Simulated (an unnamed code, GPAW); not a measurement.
## Polarisability and absorbance of two-dimensional HfZrBr2 (model structure)

A sheet has no bulk dielectric constant, so the results for HfZrBr2 (model structure) are given per area. The structure is a model built here, which may or may not match a known phase. The cell is first relaxed with the unnamed code.

Main program and level: GPAW 26.7.0; DFT, RPBE, plane-wave PAW (GPAW data sets), scalar-relativistic, RPA, optical limit.

### 1. Set-up

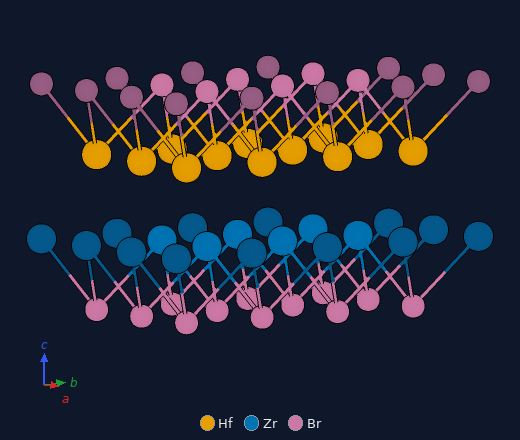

The starting structure, seen from the side, with the c axis up (hafnium orange, zirconium blue, bromine pink). 2×3×1 cells are drawn. Some periodic images of atoms are drawn too.

The cell holds 4 atoms: 1 Hf, 1 Zr and 2 Br. Cell: a = 3.454 Å, b = 3.454 Å, c = 36.483 Å, α = 90.0°, β = 90.0°, γ = 120.0°. The Zr of the upper face replaced by Hf in a single layer of ZrBr. Vacuum lies along c. The height across the vacuum is the one that the program set for its solve, not the one typed.

### 2. Relaxation

Spectra hang on bond lengths, so the cell is first brought to its minimum.

This step: DFT, RPBE, plane-wave PAW, default files, scalar-relativistic, relaxation (unnamed code).

File input.yaml:

```yaml
crystal:
  lattice:
    - [3.4543871521, 2.9e-09, 0.0]
    - [-1.7271935785, 2.9915870268, 0.0]
    - [0.0, 0.0, 22.34130055]
  atoms:
    - { symbol: Hf, position: [0.0, 0.0, 0.55520949] }
    - { symbol: Zr, position: [0.3333333333, 0.6666666667, 0.44479051] }
    - { symbol: Br, position: [0.0, 0.0, 0.35808121] }
    - { symbol: Br, position: [0.3333333333, 0.6666666667, 0.64191879] }
  periodic: [true, true, false]
kpoints:
  mp_grid: { grid: [8, 8, 1] }
scf:
  occupations: { method: fermi_dirac, width: 0.05 }
hamiltonian:
  xc: rpbe
output:
  forces: true
  stress: true
relax:
  f_tol: 0.02
  max_steps: 50
  cell: {}
```

On the command line:

```bash
dft run input.yaml --threads 1 --pin off --max-ram 4096MiB --backend cpu --events-out ev --progress --plain --runs-dir out
```

Numbers of over 12 decimals in the logs are rounded to 6 here.

The program printed:

```text
Warning: crystal.periodic: the lattice vector that does not repeat stood 0.000° off the slab's normal, 22.341 Å along it as the deck builds it. The run solves the slab on a vector along the normal, 36.483 Å long, with every atom where it was (on the deck's vector they left 16.00 Å outside them, and the widest stretch free of ions among them is 2.47 Å). A fractional position that the run reports is one of the run's ce [...]
crystal.periodic: the lattice vector that does not repeat stood 0.000° off the slab's normal, 22.341 Å along it as the deck builds it. The run solves the slab on a vector along the normal, 36.483 Å long, with every atom where it was (on the deck's vector they left 16.00 Å outside them, and the widest stretch free of ions among them is 2.47 Å). A fractional position that the run reports is one of the run's cell, which [...]
Engine: dft, aarch64-unknown-linux-gnu
Pseudopotentials: kind: paw
Pseudopotential: Hf, paw, valence charge 26, recommended cutoff 420 eV (normal), Hf.paw
Pseudopotential: Zr, paw, valence charge 12, recommended cutoff 420 eV (normal), Zr.paw
Pseudopotential: Br, paw, valence charge 7, recommended cutoff 420 eV (normal), Br.paw
Functional definition: RPBE
  parameter kappa = 0.804
  parameter beta = 0.066725
  exchange = rpbe_x(kappa = kappa, mu = beta*pi^2/3)
  correlation = pbe_c(beta = beta)
Crystal: 4 atoms, lattice volume = 377.015 Å³
Basis set: ecut = 420 eV, 7285 PW (Γ), exchange–correlation on 48×48×500 points (8 copies of the dense FFT grid, shifted against one another)
Bands: 32, of which v1, the nominal top of the filled ones, is band 26 counted from 1 (25 counted from 0)
Symmetry: 6 space group operations
Space group: P3m1 (ITA 156), of the structure as read, at distance tolerance 7.2e-5 Å
k-points: 10 of 64 (time reversal used)
Non-local potential: Hf, projectors of the file, l = 0: 3, l = 1: 2, l = 2: 2, l = 3: 3
Non-local potential: Zr, projectors of the file, l = 0: 3, l = 1: 2, l = 2: 2, l = 3: 2
Non-local potential: Br, projectors of the file, l = 0: 2, l = 1: 2, l = 2: 2
PAW form: soft (Blöchl's): semilocal exchange-correlation on the pseudo side does not see the compensation charge
PAW frozen core: Hf, regenerated for the run's functional, and the local potential with it (the file was generated under x = pbe(κ = 0.804, μ = 0.219515), c = pbe(β = 0.066725))
PAW frozen core: Zr, regenerated for the run's functional, and the local potential with it (the file was generated under x = pbe(κ = 0.804, μ = 0.219515), c = pbe(β = 0.066725))
PAW frozen core: Br, regenerated for the run's functional, and the local potential with it (the file was generated under x = pbe(κ = 0.804, μ = 0.219515), c = pbe(β = 0.066725))
PAW one-centre angular grid: Hf, 590 points (default); XC on 64 Gauss nodes
PAW one-centre angular grid: Zr, 590 points (default); XC on 64 Gauss nodes
PAW one-centre angular grid: Br, 110 points (default); XC on 64 Gauss nodes
Initial density: superposition of atomic densities (neutral atoms: chi_scale 0, normalization atom), corrected by the library's trained network
Initial wavefunctions: pseudopotential atomic-orbital guess
Functional: x = rpbe, c = pbe(β = 0.066725)
SCF iter   1: F=—  HF=-25506.881176 eV  |F-HF|=—  |Δ(HF+E_count)|=         —  Δρ=2.58e-3  dr2=1.69e-1  ethr=1.77e-3  ⟨swp⟩=13.1  Hψ=2128  notcnv=0
preconditioner: auto → LDOS  [metal: Δε(μ)=0.074 eV  Ē_g=10.755 eV  σ=0.050 eV  W_gap=0.33  n_scr=22 (ndim 8)  ℏωp=11.5 eV  f_vac=0.727  D(μ)=2.85/eV (n_scr^D=12)  β→1.0]
SCF iter   2: F=—  HF=-25506.894999 eV  |F-HF|=—  |Δ(HF+E_count)|=   1.38e-2  Δρ=2.28e-3  dr2=1.20e-1  ethr=3.25e-4  ⟨swp⟩=4.0  Hψ=727  notcnv=0
SCF iter   3: F=—  HF=-25506.873629 eV  |F-HF|=—  |Δ(HF+E_count)|=   2.14e-2  Δρ=5.24e-4  dr2=3.87e-3  ethr=2.32e-4  ⟨swp⟩=2.7  Hψ=537  notcnv=0
SCF iter   4: F=—  HF=-25506.873723 eV  |F-HF|=—  |Δ(HF+E_count)|=   9.31e-5  Δρ=2.25e-4  dr2=2.98e-4  ethr=7.44e-6  ⟨swp⟩=3.4  Hψ=706  notcnv=0
SCF iter   5: F=—  HF=-25506.873703 eV  |F-HF|=—  |Δ(HF+E_count)|=   2.01e-5  Δρ=1.05e-4  dr2=7.74e-5  ethr=5.73e-7  ⟨swp⟩=3.0  Hψ=717  notcnv=0
SCF iter   6: F=—  HF=-25506.873538 eV  |F-HF|=—  |Δ(HF+E_count)|=   1.64e-4  Δρ=4.16e-5  dr2=6.99e-6  ethr=1.49e-7  ⟨swp⟩=3.1  Hψ=720  notcnv=0
SCF iter   7: F=—  HF=-25506.873542 eV  |F-HF|=—  |Δ(HF+E_count)|=   3.70e-6  Δρ=1.73e-5  dr2=7.16e-7  ethr=1.34e-8  ⟨swp⟩=3.1  Hψ=684  notcnv=0
SCF iter   8: F=—  HF=-25506.873544 eV  |F-HF|=—  |Δ(HF+E_count)|=   2.07e-6  Δρ=5.09e-6  dr2=1.74e-7  ethr=1.92e-10  ⟨swp⟩=8.5  Hψ=1757  notcnv=0
SCF iter   9: F=-25506.873544 eV  HF=-25506.873544 eV  |F-HF|=6.87e-8  |Δ(HF+E_count)|=   1.13e-7  Δρ=1.96e-6  dr2=1.33e-8  ethr=1.92e-10  ⟨swp⟩=6.1  Hψ=1247  notcnv=0
SCF 1 converged in 9 iterations: F = -25506.873544 eV  dr2 = 1.33e-8
  greatest PAW one-centre occupation: 0.999 electrons in one spin orbital (limit 2), on the Hf atom at site 0 (counted from 0), in its partial waves of l = 0
relax step   1: F+E_penalty+E_count = -25506.87354409 eV  Δ(F+E_penalty+E_count) = +0.000e0 eV  max|allowed force component| = 4.229e-1 eV/Å  Δτ_max = 0.0000 Å  P = +0.932 N/m  Ω = 377.015 Å³  fix = [c, alpha, beta]  reactions: c +0.000 N/m  (9 SCF iters, dr2 threshold 1.00e-7 eV, accepted)
Crystal: 4 atoms, lattice volume = 380.022 Å³
Basis set: ecut = 420 eV, 7387 PW (Γ), exchange–correlation on 48×48×500 points (8 copies of the dense FFT grid, shifted against one another)
Initial density: handed on by an earlier stage of this run
Initial wavefunctions: those handed on with the density
iter 1 solved again at ethr=9.41e-5 eV; its pass at ethr=3.10e-3 eV (dr2=4.89e-2 eV) is discarded
SCF iter   1: F=—  HF=-25506.847788 eV  |F-HF|=—  |Δ(HF+E_count)|=         —  Δρ=2.44e-3  dr2=4.76e-2  ethr=9.41e-5  ⟨swp⟩=2.5  Hψ=2165  notcnv=0
preconditioner: auto → LDOS  [metal: Δε(μ)=0.057 eV  Ē_g=10.625 eV  σ=0.050 eV  W_gap=0.27  n_scr=22 (ndim 8)  ℏωp=11.4 eV  f_vac=0.728  D(μ)=2.73/eV (n_scr^D=12)  β→1.0]
SCF iter   2: F=—  HF=-25506.848011 eV  |F-HF|=—  |Δ(HF+E_count)|=   2.24e-4  Δρ=1.72e-3  dr2=6.03e-2  ethr=9.15e-5  ⟨swp⟩=4.1  Hψ=708  notcnv=0
SCF iter   3: F=—  HF=-25506.838651 eV  |F-HF|=—  |Δ(HF+E_count)|=   9.36e-3  Δρ=5.09e-4  dr2=2.98e-3  ethr=9.15e-5  ⟨swp⟩=2.6  Hψ=558  notcnv=0
SCF iter   4: F=—  HF=-25506.838545 eV  |F-HF|=—  |Δ(HF+E_count)|=   1.07e-4  Δρ=1.79e-4  dr2=2.30e-4  ethr=5.74e-6  ⟨swp⟩=3.4  Hψ=656  notcnv=0
SCF iter   5: F=—  HF=-25506.838387 eV  |F-HF|=—  |Δ(HF+E_count)|=   1.57e-4  Δρ=8.76e-5  dr2=8.94e-5  ethr=4.42e-7  ⟨swp⟩=2.9  Hψ=647  notcnv=0
SCF iter   6: F=—  HF=-25506.838385 eV  |F-HF|=—  |Δ(HF+E_count)|=   2.16e-6  Δρ=2.40e-5  dr2=3.54e-6  ethr=1.72e-7  ⟨swp⟩=3.6  Hψ=674  notcnv=0
SCF iter   7: F=-25506.838388 eV  HF=-25506.838387 eV  |F-HF|=1.19e-6  |Δ(HF+E_count)|=   2.09e-6  Δρ=1.02e-5  dr2=3.42e-7  ethr=7.69e-10  ⟨swp⟩=5.7  Hψ=1942  notcnv=0
SCF 2 converged in 7 iterations: F = -25506.838388 eV  dr2 = 3.42e-7
relax step   2: F+E_penalty+E_count = -25506.83838839 eV  Δ(F+E_penalty+E_count) = +3.516e-2 eV  max|allowed force component| = 9.954e-1 eV/Å  Δτ_max = 0.0804 Å  P = +0.579 N/m  Ω = 380.022 Å³  energy of the carried Pulay correction = -9.635e-5 eV  fix = [c, alpha, beta]  (7 SCF iters, dr2 threshold 4.00e-7 eV, rejected (line search))
Crystal: 4 atoms, lattice volume = 379.975 Å³
iter 1 solved again at ethr=2.87e-5 eV; its pass at ethr=3.10e-3 eV (dr2=1.49e-2 eV) is discarded
SCF iter   1: F=—  HF=-25506.887654 eV  |F-HF|=—  |Δ(HF+E_count)|=         —  Δρ=1.85e-3  dr2=1.43e-2  ethr=2.87e-5  ⟨swp⟩=3.5  Hψ=2096  notcnv=0
preconditioner: auto → LDOS  [metal: Δε(μ)=0.049 eV  Ē_g=10.666 eV  σ=0.050 eV  W_gap=0.23  n_scr=22 (ndim 8)  ℏωp=11.4 eV  f_vac=0.726  D(μ)=2.97/eV (n_scr^D=12)  β→1.0]
SCF iter   2: F=—  HF=-25506.886043 eV  |F-HF|=—  |Δ(HF+E_count)|=   1.61e-3  Δρ=7.08e-4  dr2=5.08e-3  ethr=2.74e-5  ⟨swp⟩=3.1  Hψ=626  notcnv=0
SCF iter   3: F=—  HF=-25506.886056 eV  |F-HF|=—  |Δ(HF+E_count)|=   1.31e-5  Δρ=3.88e-4  dr2=2.56e-3  ethr=9.76e-6  ⟨swp⟩=2.9  Hψ=664  notcnv=0
SCF iter   4: F=—  HF=-25506.885697 eV  |F-HF|=—  |Δ(HF+E_count)|=   3.60e-4  Δρ=1.77e-4  dr2=3.56e-4  ethr=4.93e-6  ⟨swp⟩=2.1  Hψ=393  notcnv=0
SCF iter   5: F=—  HF=-25506.885689 eV  |F-HF|=—  |Δ(HF+E_count)|=   8.07e-6  Δρ=5.66e-5  dr2=3.11e-5  ethr=6.84e-7  ⟨swp⟩=3.1  Hψ=559  notcnv=0
SCF iter   6: F=—  HF=-25506.885695 eV  |F-HF|=—  |Δ(HF+E_count)|=   6.05e-6  Δρ=2.59e-5  dr2=1.86e-6  ethr=5.99e-8  ⟨swp⟩=3.0  Hψ=708  notcnv=0
SCF iter   7: F=—  HF=-25506.885506 eV  |F-HF|=—  |Δ(HF+E_count)|=   1.89e-4  Δρ=8.66e-6  dr2=2.55e-7  ethr=3.58e-9  ⟨swp⟩=3.0  Hψ=720  notcnv=0
SCF iter   8: F=—  HF=-25506.885506 eV  |F-HF|=—  |Δ(HF+E_count)|=   6.66e-7  Δρ=3.37e-6  dr2=4.47e-8  ethr=4.91e-10  ⟨swp⟩=3.1  Hψ=743  notcnv=0
SCF iter   9: F=—  HF=-25506.885507 eV  |F-HF|=—  |Δ(HF+E_count)|=   1.88e-7  Δρ=1.26e-6  dr2=6.92e-9  ethr=8.60e-11  ⟨swp⟩=3.3  Hψ=631  notcnv=0
SCF iter  10: F=—  HF=-25506.885507 eV  |F-HF|=—  |Δ(HF+E_count)|=   4.45e-8  Δρ=5.22e-7  dr2=1.15e-9  ethr=1.33e-11  ⟨swp⟩=2.9  Hψ=641  notcnv=0
SCF iter  11: F=—  HF=-25506.885507 eV  |F-HF|=—  |Δ(HF+E_count)|=   8.93e-9  Δρ=1.77e-7  dr2=7.74e-11  ethr=2.21e-12  ⟨swp⟩=2.9  Hψ=636  notcnv=0
SCF iter  12: F=-25506.885507 eV  HF=-25506.885507 eV  |F-HF|=9.64e-10  |Δ(HF+E_count)|=   2.30e-9  Δρ=6.07e-8  dr2=1.38e-11  ethr=1.00e-12  ⟨swp⟩=10.5  Hψ=2275  notcnv=0
SCF 3 converged in 12 iterations: F = -25506.885507 eV  dr2 = 1.38e-11
relax step   3: F+E_penalty+E_count = -25506.88550663 eV  Δ(F+E_penalty+E_count) = -1.196e-2 eV  max|allowed force component| = 2.769e-2 eV/Å  Δτ_max = 0.0281 Å  P = +0.069 N/m  Ω = 379.975 Å³  energy of the carried Pulay correction = -9.484e-5 eV  fix = [c, alpha, beta]  reactions: c +0.000 N/m  (12 SCF iters, accepted)
[...]
relax step   4: F+E_penalty+E_count = -25506.88562122 eV  Δ(F+E_penalty+E_count) = -1.146e-4 eV  max|allowed force component| = 1.029e-2 eV/Å  Δτ_max = 0.0092 Å  P = -0.073 N/m  Ω = 381.126 Å³  energy of the carried Pulay correction = -1.315e-4 eV  fix = [c, alpha, beta]  reactions: c -0.000 N/m  (6 SCF iters, dr2 threshold 4.79e-8 eV, accepted)
[...]
relax step   5: F+E_penalty+E_count = -25506.88569203 eV  Δ(F+E_penalty+E_count) = -7.081e-5 eV  max|allowed force component| = 2.736e-3 eV/Å  Δτ_max = 0.0026 Å  P = +0.011 N/m  Ω = 380.592 Å³  energy of the carried Pulay correction = -1.145e-4 eV  fix = [c, alpha, beta]  reactions: c +0.000 N/m  (6 SCF iters, dr2 threshold 4.93e-9 eV, accepted)
Initial wavefunctions: pseudopotential atomic-orbital guess (no wavefunctions were taken with the density)
iter 1 solved again at ethr=9.64e-8 eV; its pass at ethr=3.10e-3 eV (dr2=5.01e-5 eV) is discarded
SCF iter   1: F=—  HF=-25506.885583 eV  |F-HF|=—  |Δ(HF+E_count)|=         —  Δρ=4.95e-6  dr2=1.20e-8  ethr=9.64e-8  ⟨swp⟩=6.5  Hψ=3773  notcnv=0
eigensolver tolerance schedule: the retry pair's looser diagonalisation over-reported the residual by 4161.48 of it (diagonalisation noise at 0.15 of the residual, at the tolerance the schedule requests for it); recorded, not acted on — ethr = c·dr2/N_el stays at c = 1.0e-1
SCF iter   2: F=—  HF=-25506.885798 eV  |F-HF|=—  |Δ(HF+E_count)|=   2.15e-4  Δρ=3.39e-6  dr2=7.18e-8  ethr=2.32e-11  ⟨swp⟩=5.9  Hψ=1335  notcnv=0
SCF iter   3: F=—  HF=-25506.885798 eV  |F-HF|=—  |Δ(HF+E_count)|=   7.62e-8  Δρ=9.86e-7  dr2=3.55e-9  ethr=2.32e-11  ⟨swp⟩=3.3  Hψ=732  notcnv=0
SCF iter   4: F=—  HF=-25506.885798 eV  |F-HF|=—  |Δ(HF+E_count)|=   2.89e-8  Δρ=1.89e-7  dr2=4.69e-10  ethr=6.83e-12  ⟨swp⟩=2.8  Hψ=702  notcnv=0
SCF iter   5: F=—  HF=-25506.885798 eV  |F-HF|=—  |Δ(HF+E_count)|=   2.98e-8  Δρ=1.05e-7  dr2=1.46e-10  ethr=1.00e-12  ⟨swp⟩=2.8  Hψ=534  notcnv=0
SCF iter   6: F=-25506.885798 eV  HF=-25506.885798 eV  |F-HF|=6.39e-9  |Δ(HF+E_count)|=   3.32e-9  Δρ=3.87e-8  dr2=1.17e-11  ethr=1.00e-12  ⟨swp⟩=9.4  Hψ=2338  notcnv=0
SCF 6 converged in 6 iterations: F = -25506.885798 eV  dr2 = 1.17e-11
relax step   6: F+E_penalty+E_count = -25506.88579755 eV  Δ(F+E_penalty+E_count) = -1.055e-4 eV  max|allowed force component| = 2.746e-3 eV/Å  Δτ_max = 0.0000 Å  P = +0.011 N/m  Ω = 380.592 Å³  fix = [c, alpha, beta]  reactions: c +0.000 N/m  stress off target by 1.06e-2 N/m on what of the cell is left free  SCF on the basis re-selected at this cell (its energy is not comparable with the rows above)  (6 SCF iters)
basis re-selected at this cell: Δ(F+E_penalty+E_count) = -1.055e-4 eV, ΔP = -0.001 N/m vs the last step (what re-selecting the basis moved, of the pressure what is left beyond the Pulay correction that the steps carried, after the strain that the cell walked since its last selection, with what the two solves' SCF thresholds leave and, on support functions, any second-order correction that the steps lacked; it is no m [...]
SCF converged after 6 iterations
Free energy (F): -25506.885798 eV
Harris-Foulkes:  -25506.885798 eV  (|F-HF|=6.39e-9)
Internal energy: -25506.863227 eV  (E = F + TS)
E sigma→0 (E₀):  -25506.874512 eV
Entropy (-TS):   -0.022571 eV (-5.643 meV/atom)
Fermi energy:    -3.908338 eV
--- Per-component energies (eV) ---
  E_band       = -1088.955920
  E_kinetic    = 1019.133173
  E_local      = -168142.284076  (includes V_loc(G=0)·N_el)
  E_nonlocal   = -1027.750376
  E_hartree    = 83199.386132
  E_xc         = -990.917717
  E_vxc        = -661.465017  (∫ρ·V_xc dr)
  E_paw        = -14403.449433  (= ΣΔE_a)
  E_vpaw       = 1324.638742  (= ΣTr[D̂ρ^β])
  E_aug_tail   = 0.000023  (compensation charges beyond the density's cutoff)
  E_ewald      = 74839.401638
  E_core_change = -0.382590  (= ΣΔE_core)
  E_smearing   = -0.022571  (= −TS)
  E_closure    = -0.000000  (closes the sum)
  Σ components = -25506.885798   (vs F -25506.885798, Δ=0.00e0)
--- Forces (eV/Å), atoms counted from 1 ---
  atom   1  Hf    -0.00000000     0.00000000     0.00211815
  atom   2  Zr     0.00000000    -0.00000000    -0.00274565
  atom   3  Br     0.00000000    -0.00000000    -0.00033284
  atom   4  Br    -0.00000000     0.00000000     0.00096147
  max |Σ_I F_I| component: 1.13e-6 eV/Å
--- 2D stress c σ (N/m, compression-positive) ---
        0.010615      -0.000000      -0.000000
       -0.000000       0.010615       0.000000
       -0.000000       0.000000       0.000000
  P = ½ c Tr σ = 0.0106 N/m
--- Relaxed structure (5 steps of the walk, 4 accepted, 1 SCFs on fresh bases) ---
  F+E_penalty+E_count = -25506.88579755 eV   max|allowed force component| = 2.746e-3 eV/Å   (the final SCF, on the basis selected at the relaxed cell)
  cell:  # Å, volume = 380.5925 Å³
    - [3.470738, 2.8780674341629085e-9, 0]
    - [-1.735369, 3.005748, 0]
    - [0, 0, 36.482601]
  atoms:
    - { symbol: Hf, position: [-1.8931186755326672e-17, -1.828998223835323e-17, 0.339454] }
    - { symbol: Zr, position: [0.333333, 0.666667, 0.272613] }
    - { symbol: Br, position: [-1.8716577251540217e-17, -1.8397286990862934e-17, 0.219010] }
    - { symbol: Br, position: [0.333333, 0.666667, 0.393687] }
```

Run time: 67 s. Hardware: 1 thread of Arm Neoverse V2, shared host; peak memory 0.54 GiB.

With the open boundary the program solves in a cell lengthened to 36.5 Å along the normal; volumes below are of that cell.

Relaxation path:

| step | energy less that of the first step (eV) | largest force component (eV/Å) | volume (Å³) |
| --- | --- | --- | --- |
| 1 | 0.0000 | 0.4229 | 377.01 |
| 2 | 0.0352 | 0.9954 | 380.02 |
| 3 | -0.0120 | 0.0277 | 379.98 |
| 4 | -0.0121 | 0.0103 | 381.13 |
| 5 | -0.0121 | 0.0027 | 380.59 |
| 6* | -0.0123 | 0.0027 | 380.59 |

Relaxation steps marked * repeat the geometry before them on a plane-wave basis chosen anew for their cell, so energy and pressure can jump there. Relaxation step 2 was tried and not accepted.

The run keeps the 6 symmetry operations that it works with, so distortions that break them were not tested.

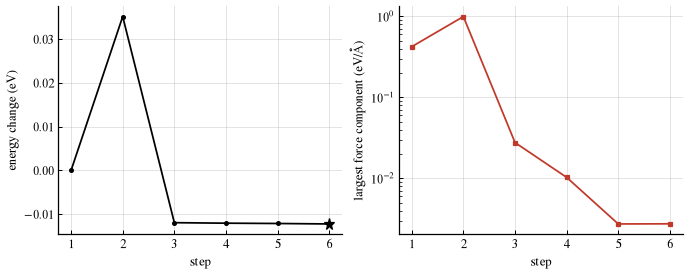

Energy and largest force along the relaxation. Stars mark steps on a basis chosen anew.

| cell as run | before | after | change |
| --- | --- | --- | --- |
| a (Å) | 3.454 | 3.471 | +0.5 % |
| b (Å) | 3.454 | 3.471 | +0.5 % |

The atoms that moved most (Å, along periodic axes as changes of fractional coordinates times the final cell, across vacuum about the mean position):

| atom | dx | dy | dz | length |
| --- | --- | --- | --- | --- |
| Br4 | 0.000 | 0.000 | 0.021 | 0.021 |
| Hf1 | 0.000 | 0.000 | -0.020 | 0.020 |
| Br3 | 0.000 | 0.000 | -0.010 | 0.010 |
| Zr2 | 0.000 | 0.000 | 0.008 | 0.008 |

The relaxed structure:

```xyz
4
Lattice="3.4707 0.0000 0.0000 -1.7354 3.0057 0.0000 0.0000 0.0000 36.4826" Properties=species:S:1:pos:R:3
Hf    0.0000    0.0000   12.3842
Zr    0.0000    2.0038    9.9456
Br    0.0000    0.0000    7.9901
Br    0.0000    2.0038   14.3627
```

The relaxation ends with a largest force component of 0.0027 eV/Å.

[end of part 1 of 2]

[Machine, clock and banner lines and Python warnings are left out of the logs.]

[Logs are printed without paths, hosts, clocks, repeated set-up lines and the standing remarks that a program may print on its own settings, such as how far it seeks lower states.]

[Hosts, paths, dates, database ids (printed as entryN), source tags and the programs' standing remarks are cut or masked in the printed files.]
